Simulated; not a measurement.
# Infrared spectrum of CdCl₂ from first principles

CdCl₂ in the tetragonal space group P4̄m2; a = 3.986 Å and c = 5.658 Å. The modes were computed with PBEsol by linear response (a plane-wave cutoff of 420 eV and 6 × 6 × 4 k-points), at the computed lattice constants. Each line is drawn with a width of 6 cm⁻¹, chosen for the plot; the lines are those of transverse modes, and the longitudinal ones of polar modes lie higher.

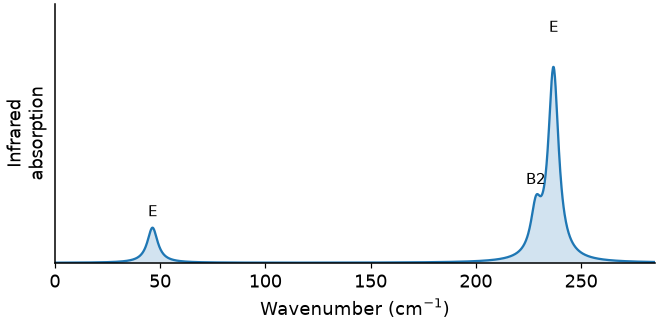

The primitive cell has three atoms, so there are 6 optical modes at the zone centre; they fall on four frequencies. The strongest infrared line is the E one at 236.9 cm⁻¹.

| frequency (cm⁻¹) | modes | symmetry | infrared (strongest = 100) |
| --- | --- | --- | --- |
| 46.4 | 2 | E | 18 |
| 214.3 | 1 | A1 | 0 |
| 228.6 | 1 | B2 | 24 |
| 236.9 | 2 | E | 100 |

CdCl₂ normally takes another structure (R3̄m). Its layers are held together partly by dispersion forces, which PBEsol leaves out, so spacings and soft modes between them are uncertain.

Measured cost: 64 s on 2 threads of Arm Neoverse V2, shared host (DFPT phonons, PBEsol, CdCl2, 3 atoms, k-mesh 6×6×4, cutoff 420 eV).
